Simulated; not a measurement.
**CaO (Fm-3m): Sb_Ca, q = +1**

One charge state (+1) of a substitutional impurity in CaO (Fm-3m), run in a cell of 54 host atoms with 1 Ca taken out and 1 Sb put in.

Main program and level: unnamed code; plane-wave PAW DFT, r2SCAN; relaxation and single points of a defect supercell at fixed charge in a uniform background.

## Step 1: The starting structure

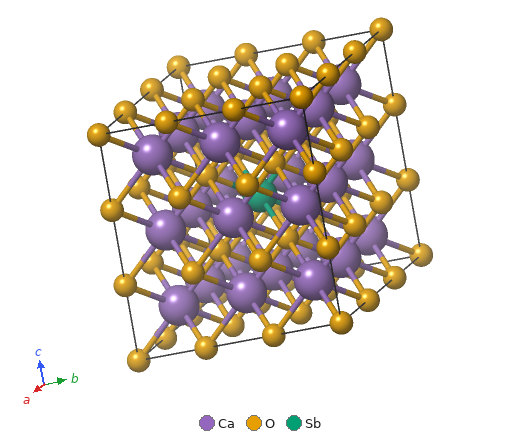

Start, viewed slightly off an axis; calcium purple, oxygen orange, antimony teal. Bonds to atoms that aren't drawn are left out. Some periodic images of atoms are drawn too.

The cell holds 54 atoms: 26 Ca, 27 O and 1 Sb. Its edges and angles: a = 10.173 Å, b = 10.173 Å, c = 10.173 Å, α = 60.0°, β = 60.0°, γ = 60.0°. It derives from CaO (space group Fm-3m). Nearest the centre at fractional (0.667, 0.667, 0.333): Sb51 at 0.00 Å, O28 at 2.40 Å, O44 at 2.40 Å, O32 at 2.40 Å, O34 at 2.40 Å, O46 at 2.40 Å, O50 at 2.40 Å, Ca21 at 3.39 Å. The cell carries charge +1.

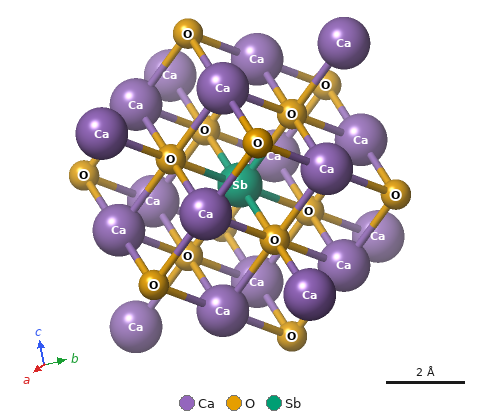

The atoms within 5 Å of the centre.

Screening for the image-charge correction: ε∞ = 3.85, ε0 = 16.67, computed on the host (DFPT, PBEsol, on the r2SCAN cell), and a cell off the functional's own equilibrium shifts the ionic part.

The cell's shortest repeat is 10.2 Å.

## Step 2: Relaxation, r2SCAN

Each atom starts 0.05 Å or so off its site in a random direction: a symmetric start keeps its symmetry, and would miss off-centre moves and Jahn–Teller distortions. Forces are taken at one point at (¼, ¼, ¼). The cell holds 1 electron fewer than the neutral one, with a uniform background that keeps it neutral on the whole.

Contents of qp1.relax/input.yaml:

```yaml
crystal:
  lattice:
    - [0.0, 7.19307716, 7.19307716]
    - [7.19307716, 0.0, 7.19307716]
    - [7.19307716, 7.19307716, 0.0]
  atoms:
    - { symbol: Ca, position: [0.0, 0.0, 0.0] }
    - { symbol: O, position: [0.16666667, 0.16666667, 0.16666667] }
    - { symbol: Ca, position: [0.0, 0.0, 0.33333333] }
    - { symbol: O, position: [0.16666667, 0.16666667, 0.5] }
    - { symbol: Ca, position: [0.0, 0.0, 0.66666667] }
    - { symbol: O, position: [0.16666667, 0.16666667, 0.83333333] }
    - { symbol: Ca, position: [0.0, 0.33333333, 0.0] }
    - { symbol: O, position: [0.16666667, 0.5, 0.16666667] }
    - { symbol: Ca, position: [0.0, 0.33333333, 0.33333333] }
    - { symbol: O, position: [0.16666667, 0.5, 0.5] }
    - { symbol: Ca, position: [0.0, 0.33333333, 0.66666667] }
    - { symbol: O, position: [0.16666667, 0.5, 0.83333333] }
    - { symbol: Ca, position: [0.0, 0.66666667, 0.0] }
    - { symbol: O, position: [0.16666667, 0.83333333, 0.16666667] }
    - { symbol: Ca, position: [0.0, 0.66666667, 0.33333333] }
    - { symbol: O, position: [0.16666667, 0.83333333, 0.5] }
    - { symbol: Ca, position: [0.0, 0.66666667, 0.66666667] }
    - { symbol: O, position: [0.16666667, 0.83333333, 0.83333333] }
    - { symbol: Ca, position: [0.33333333, 0.0, 0.0] }
    - { symbol: O, position: [0.5, 0.16666667, 0.16666667] }
    - { symbol: Ca, position: [0.33333333, 0.0, 0.33333333] }
    - { symbol: O, position: [0.5, 0.16666667, 0.5] }
    - { symbol: Ca, position: [0.33333333, 0.0, 0.66666667] }
    - { symbol: O, position: [0.5, 0.16666667, 0.83333333] }
    - { symbol: Ca, position: [0.33333333, 0.33333333, 0.0] }
    - { symbol: O, position: [0.5, 0.5, 0.16666667] }
    - { symbol: Ca, position: [0.33333333, 0.33333333, 0.33333333] }
    - { symbol: O, position: [0.5, 0.5, 0.5] }
    - { symbol: Ca, position: [0.33333333, 0.33333333, 0.66666667] }
    - { symbol: O, position: [0.5, 0.5, 0.83333333] }
    - { symbol: Ca, position: [0.33333333, 0.66666667, 0.0] }
    - { symbol: O, position: [0.5, 0.83333333, 0.16666667] }
    - { symbol: Ca, position: [0.33333333, 0.66666667, 0.33333333] }
    - { symbol: O, position: [0.5, 0.83333333, 0.5] }
    - { symbol: Ca, position: [0.33333333, 0.66666667, 0.66666667] }
    - { symbol: O, position: [0.5, 0.83333333, 0.83333333] }
    - { symbol: Ca, position: [0.66666667, 0.0, 0.0] }
    - { symbol: O, position: [0.83333333, 0.16666667, 0.16666667] }
    - { symbol: Ca, position: [0.66666667, 0.0, 0.33333333] }
    - { symbol: O, position: [0.83333333, 0.16666667, 0.5] }
    - { symbol: Ca, position: [0.66666667, 0.0, 0.66666667] }
    - { symbol: O, position: [0.83333333, 0.16666667, 0.83333333] }
    - { symbol: Ca, position: [0.66666667, 0.33333333, 0.0] }
    - { symbol: O, position: [0.83333333, 0.5, 0.16666667] }
    - { symbol: Ca, position: [0.66666667, 0.33333333, 0.33333333] }
    - { symbol: O, position: [0.83333333, 0.5, 0.5] }
    - { symbol: Ca, position: [0.66666667, 0.33333333, 0.66666667] }
    - { symbol: O, position: [0.83333333, 0.5, 0.83333333] }
    - { symbol: Ca, position: [0.66666667, 0.66666667, 0.0] }
    - { symbol: O, position: [0.83333333, 0.83333333, 0.16666667] }
    - { symbol: Sb, position: [0.66666667, 0.66666667, 0.33333333] }
    - { symbol: O, position: [0.83333333, 0.83333333, 0.5] }
    - { symbol: Ca, position: [0.66666667, 0.66666667, 0.66666667] }
    - { symbol: O, position: [0.83333333, 0.83333333, 0.83333333] }
  host:
    repeats: [3, 3, 3]
    atoms:
      - { symbol: Ca, position: [0.0, 0.0, 0.0] }
      - { symbol: O, position: [0.5, 0.5, 0.5] }
total_charge: 1
basis:
  ecutwfc: 500
  xc_grid: 2
hamiltonian:
  xc: r2scan
  pseudopotentials: { kind: paw, paw: { folder: soft_1 } }
kpoints:
  mp_grid: { grid: [1, 1, 1], shift: [0.25, 0.25, 0.25] }
scf:
  occupations: { method: fixed }
  max_iter: 80
output:
  forces: true
  charged_corrections:
    epsilon: 3.85
    static_epsilon: 16.67
    defect_position: [0.666667, 0.666667, 0.333333]
relax:
  f_tol: 0.02
  max_steps: 80
  random_displacement: { amplitude: 0.05, seed: 1113 }
checkpoint:
  write: "../qp1.relax.run"
  compress: false
  write_wavefunctions: true
  write_every: 100000
```

The run is started by

```
$ dft run input.yaml --threads 4 --pin off --max-ram 15073MiB --backend cpu --events-out ev --progress --plain --runs-dir out
```

Numbers of over 12 decimals in the logs are rounded to 6 here.

Log:

```text
[... repeated set-up lines and file paths are left out, and long positions are rounded to six places ...]
Engine: dft, aarch64-unknown-linux-gnu
Pseudopotentials: kind: paw
Pseudopotential: Ca, paw, valence charge 10, recommended cutoff 500 eV (meta_gga), soft_1/Ca.paw
Pseudopotential: O, paw, valence charge 6, recommended cutoff 500 eV (meta_gga), soft_1/O.paw
Pseudopotential: Sb, paw, valence charge 15, recommended cutoff 500 eV (meta_gga), soft_1/Sb.paw
Functional definition: r2SCAN
  parameter k0 = 0.174
  parameter k1 = 0.065
  parameter a1 = 4.9479
  exchange = r2scan_x(k0 = k0, k1 = k1, a1 = a1)
  correlation = r2scan_c
Crystal: 54 atoms, lattice volume = 744.345 Å³
Basis set: ecut = 500 eV, 18883 PW (Γ), exchange–correlation on 150×150×150 points (8 copies of the dense FFT grid, shifted against one another)
Bands: 272, of which v1, the nominal top of the filled ones, is band 218 counted from 1 (217 counted from 0)
Symmetry: 1 space group operations
k-points: 1
Non-local potential: Ca, projectors of the file, l = 0: 3, l = 1: 2, l = 2: 2
Non-local potential: O, projectors of the file, l = 0: 2, l = 1: 2, l = 2: 1
Non-local potential: Sb, projectors of the file, l = 0: 2, l = 1: 2, l = 2: 2, l = 3: 1
PAW form: soft (Blöchl's): semilocal exchange-correlation on the pseudo side does not see the compensation charge
PAW frozen core: Ca, regenerated for the run's functional (the file was generated under x = pbe(κ = 0.804, μ = 0.219515), c = pbe(β = 0.066725))
PAW frozen core: O, regenerated for the run's functional (the file was generated under x = pbe(κ = 0.804, μ = 0.219515), c = pbe(β = 0.066725))
PAW frozen core: Sb, regenerated for the run's functional (the file was generated under x = pbe(κ = 0.804, μ = 0.219515), c = pbe(β = 0.066725))
PAW one-centre angular grid: Ca, 302 points (default); XC on 160 Gauss nodes
PAW one-centre angular grid: O, 302 points (default); XC on 160 Gauss nodes
PAW one-centre angular grid: Sb, 590 points (default); XC on 160 Gauss nodes
Initial density: superposition of atomic densities (chi_scale 0.1, normalization cell, long waves kept (reshape's long-wave potential 0.19 eV rms))
Initial wavefunctions: pseudopotential atomic-orbital guess
Functional: x = r2scan, c = r2scan; τ floored in thin density (d = 2e-4 eV/Å³)
SCF iter   1: F=—  HF=-69331.519974 eV  |F-HF|=—  |Δ(HF+E_count)|=         —  Δρ=8.57e-2  dr2=6.59e1  dr2_τ=1.30e0  ethr=3.10e-3  ⟨swp⟩=5.0  Hψ=833  notcnv=0  defer=54
preconditioner: auto → Resta (q_TF=auto, 2.496 Å⁻¹)  ε∞=3.1  [insulator: Δε(μ)=0.693 eV  Ē_g=18.506 eV  n_scr=180 (ndim 8)  ℏωp=26.7 eV  f_vac=0.000  ε∞_Penn≈3.1]
SCF iter   2: F=—  HF=-69321.881179 eV  |F-HF|=—  |Δ(HF+E_count)|=    9.64e0  Δρ=3.70e-2  dr2=1.33e1  dr2_τ=1.49e0  ethr=3.10e-3  ⟨swp⟩=5.0  Hψ=544  notcnv=0  defer=53
SCF iter   3: F=—  HF=-69320.906853 eV  |F-HF|=—  |Δ(HF+E_count)|=   9.74e-1  Δρ=1.81e-2  dr2=2.48e0  dr2_τ=2.61e-1  ethr=3.05e-3  ⟨swp⟩=4.0  Hψ=420  notcnv=0  defer=51
SCF iter   4: F=—  HF=-69321.480952 eV  |F-HF|=—  |Δ(HF+E_count)|=   5.74e-1  Δρ=5.93e-3  dr2=1.94e-1  dr2_τ=1.71e-2  ethr=5.70e-4  ⟨swp⟩=7.0  Hψ=528  notcnv=0  defer=51
SCF iter   5: F=—  HF=-69321.561144 eV  |F-HF|=—  |Δ(HF+E_count)|=   8.02e-2  Δρ=2.49e-3  dr2=4.26e-2  dr2_τ=4.82e-3  ethr=4.45e-5  ⟨swp⟩=5.0  Hψ=341  notcnv=0  defer=52
SCF iter   6: F=—  HF=-69321.555253 eV  |F-HF|=—  |Δ(HF+E_count)|=   5.89e-3  Δρ=8.32e-4  dr2=4.69e-3  dr2_τ=5.18e-4  ethr=9.77e-6  ⟨swp⟩=4.0  Hψ=336  notcnv=0  defer=52
SCF iter   7: F=—  HF=-69321.556879 eV  |F-HF|=—  |Δ(HF+E_count)|=   1.63e-3  Δρ=2.45e-4  dr2=3.35e-4  dr2_τ=3.85e-5  ethr=1.08e-6  ⟨swp⟩=3.0  Hψ=382  notcnv=0  defer=52
SCF iter   8: F=—  HF=-69321.557030 eV  |F-HF|=—  |Δ(HF+E_count)|=   1.52e-4  Δρ=1.69e-4  dr2=1.62e-4  dr2_τ=2.12e-5  ethr=7.68e-8  ⟨swp⟩=3.0  Hψ=415  notcnv=0  defer=52
SCF iter   9: F=-69321.557006 eV  HF=-69321.557007 eV  |F-HF|=8.86e-7  |Δ(HF+E_count)|=   2.39e-5  Δρ=2.98e-5  dr2=4.12e-6  dr2_τ=5.04e-7  ethr=2.29e-9  ⟨swp⟩=3.0  Hψ=1015  notcnv=0
SCF 1 converged in 9 iterations: F = -69321.557006 eV  dr2 = 4.12e-6
  greatest PAW one-centre occupation: 0.996 electrons in one spin orbital (limit 2), on the Sb atom at site 50 (counted from 0), in its partial waves of l = 2
relax step   1: F+E_penalty+E_count = -69321.55700574 eV  Δ(F+E_penalty+E_count) = +0.000e0 eV  max|allowed force component| = 9.835e-1 eV/Å  Δτ_max = 0.0000 Å  (9 SCF iters, dr2 threshold 1.00e-5 eV, accepted)
[... the SCF cycles and remarks between the steps are left out from here to the last step ...]
relax step   2: F+E_penalty+E_count = -69321.21038771 eV  Δ(F+E_penalty+E_count) = +3.466e-1 eV  max|allowed force component| = 1.401e0 eV/Å  Δτ_max = 0.1864 Å  (7 SCF iters, dr2 threshold 6.04e-5 eV, rejected (line search))
relax step   3: F+E_penalty+E_count = -69322.40772610 eV  Δ(F+E_penalty+E_count) = -8.507e-1 eV  max|allowed force component| = 7.706e-2 eV/Å  Δτ_max = 0.0932 Å  (10 SCF iters, accepted)
relax step   4: F+E_penalty+E_count = -69322.40969985 eV  Δ(F+E_penalty+E_count) = -1.974e-3 eV  max|allowed force component| = 5.972e-2 eV/Å  Δτ_max = 0.0109 Å  (7 SCF iters, accepted)
relax step   5: F+E_penalty+E_count = -69322.41162389 eV  Δ(F+E_penalty+E_count) = -1.924e-3 eV  max|allowed force component| = 1.091e-1 eV/Å  Δτ_max = 0.0203 Å  (7 SCF iters, accepted)
relax step   6: F+E_penalty+E_count = -69322.41443307 eV  Δ(F+E_penalty+E_count) = -2.809e-3 eV  max|allowed force component| = 7.715e-2 eV/Å  Δτ_max = 0.0162 Å  (5 SCF iters, dr2 threshold 7.15e-6 eV, accepted)
relax step   7: F+E_penalty+E_count = -69322.41994407 eV  Δ(F+E_penalty+E_count) = -5.511e-3 eV  max|allowed force component| = 1.476e-1 eV/Å  Δτ_max = 0.0468 Å  (7 SCF iters, dr2 threshold 2.98e-6 eV, accepted)
relax step   8: F+E_penalty+E_count = -69322.42474460 eV  Δ(F+E_penalty+E_count) = -4.801e-3 eV  max|allowed force component| = 1.319e-1 eV/Å  Δτ_max = 0.0129 Å  (5 SCF iters, dr2 threshold 1.09e-5 eV, accepted)
relax step   9: F+E_penalty+E_count = -69322.43738651 eV  Δ(F+E_penalty+E_count) = -1.264e-2 eV  max|allowed force component| = 2.577e-2 eV/Å  Δτ_max = 0.0852 Å  (7 SCF iters, dr2 threshold 1.39e-5 eV, accepted)
SCF iter   1: F=—  HF=-69322.435517 eV  |F-HF|=—  |Δ(HF+E_count)|=         —  Δρ=5.09e-4  dr2=2.82e-3  dr2_τ=1.04e-2  ethr=8.13e-6  ⟨swp⟩=5.0  Hψ=488  notcnv=0  defer=51
SCF iter   2: F=—  HF=-69322.436398 eV  |F-HF|=—  |Δ(HF+E_count)|=   8.80e-4  Δρ=2.91e-4  dr2=4.48e-4  dr2_τ=8.09e-5  ethr=6.47e-7  ⟨swp⟩=2.0  Hψ=486  notcnv=0  defer=51
SCF iter   3: F=—  HF=-69322.436338 eV  |F-HF|=—  |Δ(HF+E_count)|=   5.97e-5  Δρ=1.07e-4  dr2=1.16e-4  dr2_τ=9.92e-6  ethr=1.03e-7  ⟨swp⟩=2.0  Hψ=417  notcnv=0  defer=51
SCF iter   4: F=—  HF=-69322.436332 eV  |F-HF|=—  |Δ(HF+E_count)|=   5.78e-6  Δρ=3.48e-5  dr2=7.63e-6  dr2_τ=6.00e-7  ethr=2.67e-8  ⟨swp⟩=2.0  Hψ=419  notcnv=0  defer=45
SCF iter   5: F=—  HF=-69322.437747 eV  |F-HF|=—  |Δ(HF+E_count)|=   1.41e-3  Δρ=1.18e-5  dr2=9.16e-7  dr2_τ=1.16e-7  ethr=1.75e-9  ⟨swp⟩=2.0  Hψ=419  notcnv=0  defer=45
SCF iter   6: F=—  HF=-69322.437747 eV  |F-HF|=—  |Δ(HF+E_count)|=   3.47e-8  Δρ=5.42e-6  dr2=1.59e-7  dr2_τ=2.09e-8  ethr=2.10e-10  ⟨swp⟩=2.0  Hψ=336  notcnv=0  defer=45
SCF iter   7: F=-69322.437747 eV  HF=-69322.437747 eV  |F-HF|=3.49e-10  |Δ(HF+E_count)|=   9.66e-9  Δρ=1.96e-6  dr2=2.04e-8  dr2_τ=2.49e-9  ethr=2.29e-11  ⟨swp⟩=4.0  Hψ=795  notcnv=0
SCF 10 converged in 7 iterations: F = -69322.437747 eV  dr2 = 2.04e-8
relax step  10: F+E_penalty+E_count = -69322.43774697 eV  Δ(F+E_penalty+E_count) = -3.605e-4 eV  max|allowed force component| = 4.709e-3 eV/Å  Δτ_max = 0.0088 Å  (7 SCF iters, accepted)
NSCF: frozen V_eff on 1 k-points
the band table was solved once a step of the walk had ended and its energy, with any forces and stress, was formed, with the checks that follow a solve (1221 applications of the Hamiltonian). They found nothing against the state; [...]
iter 1 solved again at ethr=4.69e-12 eV; its pass at ethr=3.10e-3 eV (dr2=2.05e-8 eV) is discarded
SCF iter   1: F=—  HF=-69322.437747 eV  |F-HF|=—  |Δ(HF+E_count)|=         —  Δρ=1.96e-6  dr2=2.04e-8  dr2_τ=2.49e-9  ethr=4.69e-12  ⟨swp⟩=1.0  Hψ=755  notcnv=0
SCF iter   2: F=-69322.437747 eV  HF=-69322.437747 eV  |F-HF|=2.46e-9  |Δ(HF+E_count)|=   4.21e-9  Δρ=1.04e-6  dr2=4.97e-9  dr2_τ=7.09e-10  ethr=4.68e-12  ⟨swp⟩=3.0  Hψ=676  notcnv=0
SCF 11 converged in 2 iterations: F = -69322.437747 eV  dr2 = 4.97e-9
NSCF: frozen V_eff on 1 k-points
the band table was solved once a step of the walk had ended and its energy, with any forces and stress, was formed, with the checks that follow a solve (899 applications of the Hamiltonian). They found nothing against the state; [...]
SCF converged after 2 iterations
Free energy (F): -69322.437747 eV
Harris-Foulkes:  -69322.437747 eV  (|F-HF|=2.46e-9)
Internal energy: -69322.437747 eV  (E = F + TS)
E sigma→0 (E₀):  -69322.437747 eV
Fermi energy:    8.768723 eV
--- Per-component energies (eV) ---
  E_band       = -3054.026422
  E_kinetic    = 11415.218052
  E_local      = -24796.239339  (includes V_loc(G=0)·N_el)
  E_nonlocal   = 4110.750020
  E_hartree    = 8364.480385
  E_xc         = -5361.054593
  E_vxc        = -7601.295755  (∫ρ·V_xc dr)
  E_paw        = -31654.384133  (= ΣΔE_a)
  E_vpaw       = -3378.556725  (= ΣTr[D̂ρ^β])
  E_aug_tail   = 0.007271  (compensation charges beyond the density's cutoff)
  E_vtau       = 467.129681  (kinetic-family band-sum trace: ∫τ·v_τ [+ j·A + Jᵃ·Aᵃ] dr)
  E_ewald      = -31395.121753
  E_core_change = -6.093657  (= ΣΔE_core)
  E_smearing   = -0.000000  (= −TS)
  E_closure    = -0.000000  (closes the sum)
  E_deformation_potential = 19.345517  (in the stress; not in F)
  Σ components = -69322.437747   (vs F -69322.437747, Δ=0.00e0)
--- Forces (eV/Å), atoms counted from 1 ---
  atom   1  Ca     0.00076650     0.00084483    -0.00237045
  atom   2  O      0.00110550     0.00071259    -0.00016043
  [... 25 atoms left out ...]
  atom  28  O      0.00516446     0.00362916    -0.00096112
  [... 3 atoms left out ...]
  atom  32  O      0.00496400     0.00003589     0.00287726
  atom  33  Ca     0.00014418    -0.00039903    -0.00099847
  atom  34  O     -0.00268658    -0.00158788    -0.00236289
  atom  35  Ca     0.00048991     0.00006980    -0.00053163
  [... 8 atoms left out ...]
  atom  44  O      0.00064624     0.00465610     0.00387173
  atom  45  Ca     0.00027225     0.00008847    -0.00045074
  atom  46  O     -0.00148270    -0.00264986    -0.00242486
  [... 3 atoms left out ...]
  atom  50  O     -0.00169641    -0.00176941    -0.00356232
  atom  51  Sb     0.00025281    -0.00018434    -0.00049817
  [... 3 atoms left out ...]
  max |Σ_I F_I| component: 2.49e-2 eV/Å
--- Charged-cell corrections in eV (Makov–Payne, q = +1.000 e, ε = 16.670) ---
  F (periodic)     = -69322.437747  (uncorrected; the corrections below are reported, never added to it)
  E_corr1          = +0.137647  (monopole, q²α_M/2εL)
  F Makov-Payne    = -69322.300100  (F + E_corr1; no measured alignment; for a localised charge, not one spread in a band: unchecked)
  no potential alignment in this run, which stands beside a crystal: run the host's input off dft write-host-input, and read the two finished runs by dft place-levels (neither reads a slab, a wire or a sheet, whose cell leaves a vacuum)
--- Band table (eV) ---
  k-point 0: bands = ["-31.4961", "-31.4639", "-31.4634", "-31.3720", [... 264 left out ...] "16.0652", "16.0652", "16.0828", "16.1028"]
--- Relaxed structure (10 steps of the walk, 9 accepted, 0 SCFs on fresh bases) ---
  F+E_penalty+E_count = -69322.43774697 eV   max|allowed force component| = 4.709e-3 eV/Å
  atoms:
    - { symbol: Ca, position: [0.000580, 0.000883, -0.001360] }
    - { symbol: O, position: [0.166332, 0.166614, 0.166451] }
    [... 25 atoms left out ...]
    - { symbol: O, position: [0.493082, 0.493328, 0.509984] }
    [... 3 atoms left out ...]
    - { symbol: O, position: [0.493029, 0.842785, 0.160534] }
    - { symbol: Ca, position: [0.334615, 0.666923, 0.334153] }
    - { symbol: O, position: [0.513104, 0.823328, 0.490561] }
    - { symbol: Ca, position: [0.330803, 0.662907, 0.669984] }
    [... 8 atoms left out ...]
    - { symbol: O, position: [0.842477, 0.493321, 0.160574] }
    - { symbol: Ca, position: [0.666633, 0.334871, 0.334159] }
    - { symbol: O, position: [0.823042, 0.513400, 0.490537] }
    [... 3 atoms left out ...]
    - { symbol: O, position: [0.823074, 0.823339, 0.180605] }
    - { symbol: Sb, position: [0.671598, 0.671833, 0.339074] }
    [... 3 atoms left out ...]
```

Wall time 2.8 min (4 threads of Arm Neoverse V1, shared host); peak memory 1.9 GiB.

Relaxation path:

```
step  energy less that of the first step (eV)  largest force component (eV/Å)
   1                                   0.0000                          0.9835
   2                                   0.3466                          1.4006
   3                                  -0.8507                          0.0771
   4                                  -0.8527                          0.0597
   5                                  -0.8546                          0.1091
   6                                  -0.8574                          0.0771
   7                                  -0.8629                          0.1476
   8                                  -0.8677                          0.1319
   9                                  -0.8804                          0.0258
  10                                  -0.8807                          0.0047
```

Relaxation step 2 was tried and not accepted.

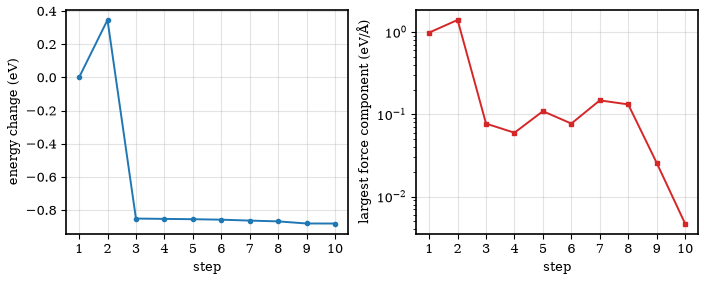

Energy and largest force along the relaxation.

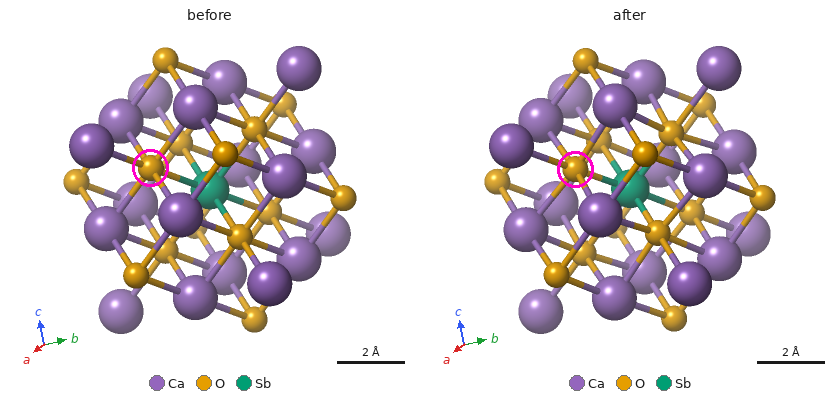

Before and after: the atoms that start within 5 Å of the centre. O46, which moves most, is ringed if it is among them.

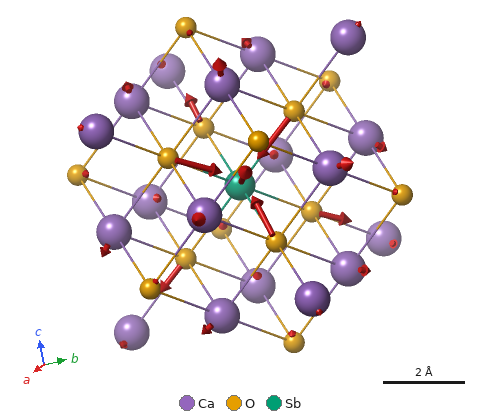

Displacements in the relaxation from the typed sites near the centre, exaggerated, the mean shift taken out; the longest in the cell stands for 0.15 Å.

The atoms that moved most (Å, from the sites as typed, ahead of the random displacement, the mean shift of all atoms taken out):

```
atom      dx      dy      dz  length
 O46   0.028  -0.141   0.028   0.146
 O34  -0.141   0.028   0.028   0.146
 O50   0.028   0.028  -0.140   0.146
Sb51   0.078   0.078   0.078   0.135
 O32   0.023  -0.093   0.023   0.099
 O44  -0.093   0.023   0.023   0.098
 O28   0.023   0.023  -0.092   0.098
Ca15   0.007   0.050   0.050   0.071
```

The largest force component ends at 0.0047 eV/Å, within the tolerance of 0.02 eV/Å. The energy fell by 0.88 eV, counted from the randomly displaced start.

Neighbours of Sb51 at the end:

```
atom  distance (Å)
 O46         2.180
 O50         2.181
 O34         2.181
 O44         2.569
 O28         2.569
 O32         2.570
Ca15         3.352
Ca53         3.352
Ca39         3.352
```

(Part 1 of 2 ends here.)

[Logs are printed without paths, hosts, clocks, repeated set-up lines and the standing remarks that a program may print on its own settings, such as how far it seeks lower states.]

[Hosts, paths, dates, database ids (printed as entryN), source tags and the programs' standing remarks are cut or masked in the printed files.]

[A defect's name tells the site on which it was built; relaxed atoms can leave that site.]

[For some hosts the program warned that the k-mesh of the response run may be too coarse for force constants and the static dielectric constant; such warnings are not shown here.]
